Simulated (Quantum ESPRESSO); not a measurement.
# The K edge of K

K, cubic, space group Fm3̄m (No. 225); a = 6.784 Å. The potassium K edge was computed with LDA in Quantum ESPRESSO's XSpectra, from dipole transitions into the empty bands. One of the 4 atoms of the repeated cell carries a core hole, and the excited electron sits in the lowest empty state. The lines are broadened by a Lorentzian of 0.4 eV half width that widens to 1.75 eV at 25 eV.

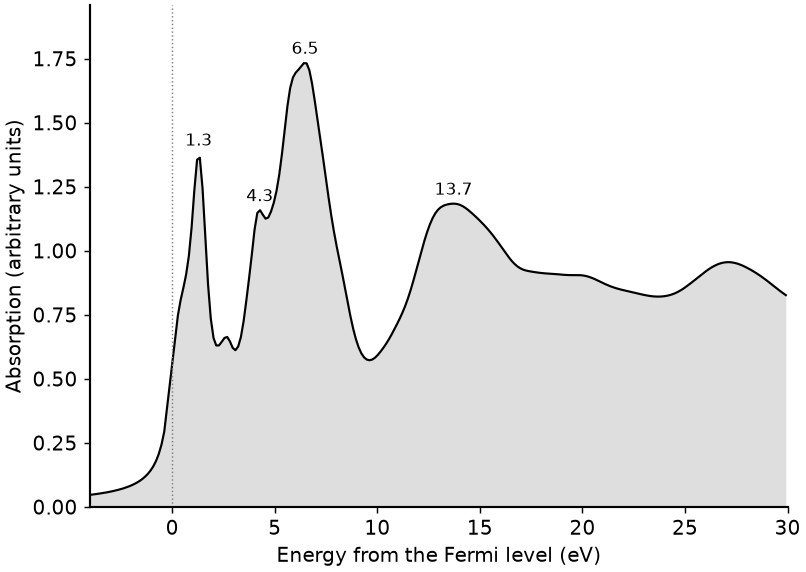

The curve peaks 6.5 eV above the Fermi level; further maxima stand at 1.3 eV, 2.6 eV, 4.3 eV, 13.7 eV and 27.1 eV. With holes 6.8 Å apart the shape may not be converged with the size of the cell. K normally takes another structure (Im3̄m).

The underlying crystal structure is not the ambient form of K, or its cell was measured under non-ambient conditions.

Measured cost of the runs behind these results (LDA, K, cutoff 46 Ry), all on 4 MPI ranks of Intel Xeon Platinum 8259CL at 2.50GHz (Skylake/Cascade Lake), shared host:

| program | run | atoms | k-mesh | core hole | wall time |
| --- | --- | --- | --- | --- | --- |
| Quantum ESPRESSO's pw.x | SCF | 1 | 7×7×7 | – | 8 s |
| Quantum ESPRESSO's pw.x | SCF | 4 | 4×4×4 | XCH | 46 s |
| Quantum ESPRESSO's xspectra.x | absorption spectrum | 4 | 5×5×5 | XCH | 5.3 min |

Each time is that of one step. Some steps read the files of earlier runs, which need not all be listed here.

[This study's Quantum ESPRESSO runs used version 7.5.]
